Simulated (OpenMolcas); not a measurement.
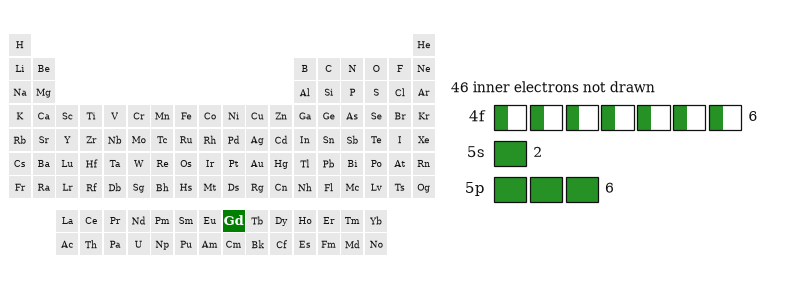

Figure 1. Left, the place of gadolinium in the periodic table; right, the outer shells of the leading configuration of the lowest level: a box for each of the 2l + 1 orbitals, shaded by the share of the shell that is filled, with the electron count at the right.

Multiconfigurational calculation: Gd⁴⁺ (part 1 of 2)

- system: Gd⁴⁺.
- method: state-averaged CASSCF, active space 6 electrons in the shell 4f, basis ANO-R1, X2C scalar Hamiltonian, spin-orbit coupling by RASSI with atomic mean-field integrals (OpenMolcas)

**Input**
```
&GATEWAY
Coord
1

Gd 0.0 0.0 0.0
Basis=ANO-R1
Group=XYZ
NoMove
AngMom=0.0 0.0 0.0
AMFI
&SEWARD
&RASSCF
FileOrb=start.orb
Symmetry=1
Spin=7
nActEl=6 0 0
Inactive=15 12
Ras2=0 7
CIRoot=7 7 1
SDav=7
CIMx=300
Iter=120 100
PrWF=0.3
OrbListing=Nothing
MaxOrb=0
Atom
>>> COPY $Project.JobIph JOB001
&RASSCF
FileOrb=start.orb
Symmetry=1
Spin=5
nActEl=6 0 0
Inactive=15 12
Ras2=0 7
CIRoot=140 140 1
SDav=140
CIMx=300
Iter=120 100
PrWF=0.3
OrbListing=Nothing
MaxOrb=0
Atom
>>> COPY $Project.JobIph JOB002
&RASSCF
FileOrb=start.orb
Symmetry=1
Spin=3
nActEl=6 0 0
Inactive=15 12
Ras2=0 7
CIRoot=132 132 1
SDav=588
CIMx=300
Iter=120 100
PrWF=0.3
OrbListing=Nothing
MaxOrb=0
Atom
CIOnly
>>> COPY $Project.JobIph JOB003
&RASSI
NrOfJobIphs=3 7 77 3
1 2 3 4 5 6 7
1 2 3 4 5 6 7 8 9 10 11 12 13 14 15 16 17 18 19 20 21 22 23 24 25 26 27
28 29 30 31 32 33 34 35 36 37 38 39 40 41 42 43 44 45 46 47 48 49 50 51
52 53 54 55 56 57 58 59 60 61 62 63 64 65 66 67 68 69 70 71 72 73 74 75
76 77
1 2 3
IphNames
JOB001
JOB002
JOB003
EJob
SpinOrbit
DIPRint=1.0
SOCoupling=1000.0
Subsets=2
MEES
Property=10
'ANGMOM' 1 'ANGMOM' 2 'ANGMOM' 3 'MLTPL  1' 1 'MLTPL  1' 2 'MLTPL  1' 3
'AMFI' 1 'AMFI' 2 'AMFI' 3 'MLTPL  2' 6
SOProperty=3
'ANGMOM' 1 'ANGMOM' 2 'ANGMOM' 3
```

The file start.orb holds starting orbitals from an earlier step. A driver script formed the levels outside the program, from RASSI's spin-orbit matrix and the active-space energies, averaged over the components of each term or state.

Hardware: 1 CPU thread, shared host.

Run as:
```bash
OMP_NUM_THREADS=1 MOLCAS_MEM=2252 MOLCAS_PROJECT=a pymolcas a.inp > a.log  # once for each step of the input, in one work folder
```

**Output (extracts)**
```
--- SEWARD ---
Basis set label: GD.ANO-R...7S5P4D2F.

      Electronic valence basis set:
      ------------------
      Associated Effective Charge  64.000000 au
      Associated Actual Charge     64.000000 au
      Nuclear Model: Finite nucleus - Gaussian distribution
        Gaussian exponent, Xi/bohr**(-2):  1.62159E+08

      Shell  nPrim  nBasis  Cartesian Spherical Contaminant
         s      25       7        X
         p      19       5        X
         d      14       4                 X
         f      10       2                 X
                  Relativistic X2C integrals
                  Atomic mean-field integrals
--- RASSCF ---
Wave function specifications:
      -----------------------------

      Number of closed shell electrons          54
      Number of electrons in active shells       6
      Max number of holes in RAS1 space          0
      Max nr of electrons in RAS3 space          0
      Number of inactive orbitals               27
      Number of active orbitals                  7
      Number of secondary orbitals              22
      Spin quantum number                      3.0
      State symmetry                             1
Orbital specifications:
      -----------------------

      Symmetry species                           1   2
                                                ag  au
      Frozen orbitals                            0   0
      Inactive orbitals                         15  12
      Active orbitals                            0   7
      RAS1 orbitals                              0   0
      RAS2 orbitals                              0   7
      RAS3 orbitals                              0   0
      Secondary orbitals                        12  10
      Deleted orbitals                           0   0
      Number of basis functions                 27  29
      Number of CSFs                             7
      Number of root(s) required                 7
      Iter CI   SX   CI       RASSCF       Energy    max ROT     max BLB   max BLB  Level Ln srch  Step   QN
          iter iter root      energy       change     param      element    value   shift minimum  type update
 Nr of preliminary CI iterations:   1
      Total energies have been shifted. Add               -11000.00 au
        1   1    8    0  -263.69556838    0.00E+00  -9.36E-02   10  20 2  4.37E-01*  0.00   0.00    SX    NO
        2   1    7    0  -263.90524127   -2.10E-01*  5.80E-02   14  27 1  1.48E-01*  0.00   0.00    SX    NO
        3   1    7    0  -263.92751908   -2.23E-02* -3.49E-02   14  27 1 -7.54E-02*  0.00   0.00    SX    NO
        4   1    7    0  -263.93606399   -8.54E-03*  2.22E-02   10  23 1  4.91E-02*  0.00   0.00    SX    NO
        5   1    7    0  -263.93901679   -2.95E-03* -8.29E-03   14  27 1 -3.11E-02*  0.00   0.61    QN   YES
        6   1    6    0  -263.94122391   -2.21E-03* -5.62E-04   15  25 2  1.67E-03*  0.00   1.06    QN   YES
        7   1    4    0  -263.94123165   -7.74E-06*  5.65E-06   10  20 2 -2.73E-05   0.00   0.99    QN   YES
        8   1    3    0  -263.94123165   -1.16E-09   6.16E-07   15  16 1 -2.37E-06   0.00   1.05    QN   YES
      Convergence after  8 iterations
        9   1    3    0  -263.94123165   -5.46E-12   6.16E-07   15  16 1 -1.59E-07   0.00   1.05    QN   YES
      Natural orbitals and occupation numbers for root  1
      sym 2:   1.000000   1.000000   0.000000   1.000000   1.000000   1.000000   1.000000
      Natural orbitals and occupation numbers for root  2
      sym 2:   1.000000   1.000000   1.000000   0.000000   1.000000   1.000000   1.000000
      Natural orbitals and occupation numbers for root  3
      sym 2:   1.000000   1.000000   1.000000   1.000000   0.000000   1.000000   1.000000
::    RASSCF root number  1 Total energy: -11263.94123165
::    RASSCF root number  2 Total energy: -11263.94123165
::    RASSCF root number  3 Total energy: -11263.94123165
::    RASSCF root number  4 Total energy: -11263.94123165
::    RASSCF root number  5 Total energy: -11263.94123165
::    RASSCF root number  6 Total energy: -11263.94123165
::    RASSCF root number  7 Total energy: -11263.94123165
--- RASSCF ---
Wave function specifications:
      -----------------------------

      Number of closed shell electrons          54
      Number of electrons in active shells       6
      Max number of holes in RAS1 space          0
      Max nr of electrons in RAS3 space          0
      Number of inactive orbitals               27
      Number of active orbitals                  7
      Number of secondary orbitals              22
      Spin quantum number                      2.0
      State symmetry                             1
Orbital specifications:
      -----------------------

      Symmetry species                           1   2
                                                ag  au
      Frozen orbitals                            0   0
      Inactive orbitals                         15  12
      Active orbitals                            0   7
      RAS1 orbitals                              0   0
      RAS2 orbitals                              0   7
      RAS3 orbitals                              0   0
      Secondary orbitals                        12  10
      Deleted orbitals                           0   0
      Number of basis functions                 27  29
      Number of CSFs                           140
      Number of root(s) required               140
      Iter CI   SX   CI       RASSCF       Energy    max ROT     max BLB   max BLB  Level Ln srch  Step   QN
          iter iter root      energy       change     param      element    value   shift minimum  type update
 Nr of preliminary CI iterations:   1
      Total energies have been shifted. Add               -11000.00 au
        1   1    2    0  -263.69468373    0.00E+00   1.01E-02   13  23 2 -1.89E-02*  0.00   0.00    SX    NO
        2   1    5    0  -263.69539834   -7.15E-04* -4.68E-03   14  27 1 -1.17E-02*  0.00   0.00    SX    NO
        3   1    5    0  -263.69555267   -1.54E-04*  3.19E-03   14  27 1  6.75E-03*  0.00   0.00    SX    NO
        4   1    5    0  -263.69561454   -6.19E-05* -2.05E-03   14  27 1 -4.42E-03*  0.00   0.00    SX    NO
        5   1    5    0  -263.69564062   -2.61E-05*  8.01E-04   14  27 1  2.85E-03*  0.00   0.61    QN   YES
        6   1    3    0  -263.69565919   -1.86E-05*  2.25E-06   14  27 1  1.03E-05   0.00   1.00    QN   YES
        7   1    2    0  -263.69565919   -1.71E-10  -1.29E-08   14  27 1  1.25E-07   0.00   1.00    QN   YES
      Convergence after  7 iterations
        8   1    2    0  -263.69565919   -7.28E-12  -1.29E-08   14  22 1 -8.80E-09   0.00   1.00    QN   YES
      Natural orbitals and occupation numbers for root  1
      sym 2:   0.948821   0.806697   0.801235   0.842210   0.832841   0.819308   0.948886
      Natural orbitals and occupation numbers for root  2
      sym 2:   0.782388   0.885753   0.871258   0.928917   0.932169   0.819308   0.780206
      Natural orbitals and occupation numbers for root  3
      sym 2:   0.945218   0.793365   0.844167   0.798027   0.945518   0.854397   0.819308
::    RASSCF root number  1 Total energy: -11263.81859258
::    RASSCF root number  2 Total energy: -11263.81859258
::    RASSCF root number  3 Total energy: -11263.81859258
::    RASSCF root number  4 Total energy: -11263.81859258
::    RASSCF root number  5 Total energy: -11263.81859258
::    RASSCF root number  6 Total energy: -11263.80137044
::    RASSCF root number  7 Total energy: -11263.80137044
::    RASSCF root number  8 Total energy: -11263.80137044
::    RASSCF root number  9 Total energy: -11263.80137044
::    RASSCF root number 10 Total energy: -11263.80137044
::    RASSCF root number 11 Total energy: -11263.80137044
::    RASSCF root number 12 Total energy: -11263.80137044
::    RASSCF root number 13 Total energy: -11263.80137044
::    RASSCF root number 14 Total energy: -11263.80137044
::    RASSCF root number 15 Total energy: -11263.80137044
::    RASSCF root number 16 Total energy: -11263.80137044
::    RASSCF root number 17 Total energy: -11263.80137044
::    RASSCF root number 18 Total energy: -11263.80137044
::    RASSCF root number 19 Total energy: -11263.80137044
::    RASSCF root number 20 Total energy: -11263.80137044
::    RASSCF root number 21 Total energy: -11263.80137044
::    RASSCF root number 22 Total energy: -11263.80137044
::    RASSCF root number 23 Total energy: -11263.79492676
::    RASSCF root number 24 Total energy: -11263.79492676
::    RASSCF root number 25 Total energy: -11263.79492676
::    RASSCF root number 26 Total energy: -11263.79492676
::    RASSCF root number 27 Total energy: -11263.79492676
::    RASSCF root number 28 Total energy: -11263.79492676
::    RASSCF root number 29 Total energy: -11263.79492676
::    RASSCF root number 30 Total energy: -11263.79492676
--- RASSCF ---
Wave function specifications:
      -----------------------------

      Number of closed shell electrons          54
      Number of electrons in active shells       6
      Max number of holes in RAS1 space          0
      Max nr of electrons in RAS3 space          0
      Number of inactive orbitals               27
      Number of active orbitals                  7
      Number of secondary orbitals              22
      Spin quantum number                      1.0
      State symmetry                             1
Orbital specifications:
      -----------------------

      Symmetry species                           1   2
                                                ag  au
      Frozen orbitals                            0   0
      Inactive orbitals                         15  12
      Active orbitals                            0   7
      RAS1 orbitals                              0   0
      RAS2 orbitals                              0   7
      RAS3 orbitals                              0   0
      Secondary orbitals                        12  10
      Deleted orbitals                           0   0
      Number of basis functions                 27  29
      Number of CSFs                           588
      Number of root(s) required               132
      Iter CI   SX   CI       RASSCF       Energy    max ROT     max BLB   max BLB  Level Ln srch  Step   QN
          iter iter root      energy       change     param      element    value   shift minimum  type update
 Nr of preliminary CI iterations:   1
        1   1    0    0-11263.69479233    0.00E+00   0.00E+00   13  23 2 -6.42E-04*  0.00   0.00    SX    NO
      Natural orbitals and occupation numbers for root  1
      sym 2:   0.853573   0.857143   0.863092   0.853573   0.852384   0.863092   0.857143
      Natural orbitals and occupation numbers for root  2
      sym 2:   0.857143   0.863092   0.857143   0.852384   0.853573   0.853573   0.863092
      Natural orbitals and occupation numbers for root  3
      sym 2:   0.852384   0.857143   0.853573   0.863092   0.863092   0.857143   0.853573
::    RASSCF root number  1 Total energy: -11263.71596493
::    RASSCF root number  2 Total energy: -11263.71596493
::    RASSCF root number  3 Total energy: -11263.71596493
::    RASSCF root number  4 Total energy: -11263.71031945
::    RASSCF root number  5 Total energy: -11263.71031945
::    RASSCF root number  6 Total energy: -11263.71031945
::    RASSCF root number  7 Total energy: -11263.71031945
::    RASSCF root number  8 Total energy: -11263.71031945
::    RASSCF root number  9 Total energy: -11263.71031945
::    RASSCF root number 10 Total energy: -11263.71031945
::    RASSCF root number 11 Total energy: -11263.71031945
::    RASSCF root number 12 Total energy: -11263.71031945
::    RASSCF root number 13 Total energy: -11263.71031945
::    RASSCF root number 14 Total energy: -11263.71031945
::    RASSCF root number 15 Total energy: -11263.71031945
::    RASSCF root number 16 Total energy: -11263.71031945
::    RASSCF root number 17 Total energy: -11263.71031945
::    RASSCF root number 18 Total energy: -11263.71031945
::    RASSCF root number 19 Total energy: -11263.71031945
::    RASSCF root number 20 Total energy: -11263.71031945
::    RASSCF root number 21 Total energy: -11263.71031945
::    RASSCF root number 22 Total energy: -11263.71031945
::    RASSCF root number 23 Total energy: -11263.71031945
::    RASSCF root number 24 Total energy: -11263.71031945
::    RASSCF root number 25 Total energy: -11263.71031945
::    RASSCF root number 26 Total energy: -11263.71031945
::    RASSCF root number 27 Total energy: -11263.70548011
::    RASSCF root number 28 Total energy: -11263.70548011
::    RASSCF root number 29 Total energy: -11263.70548011
::    RASSCF root number 30 Total energy: -11263.70548011
```

(Continued in part 2.) Outcome of the run: converged.

Timing: the OpenMolcas run behind this took 64 s of wall time on one thread (processor not recorded).
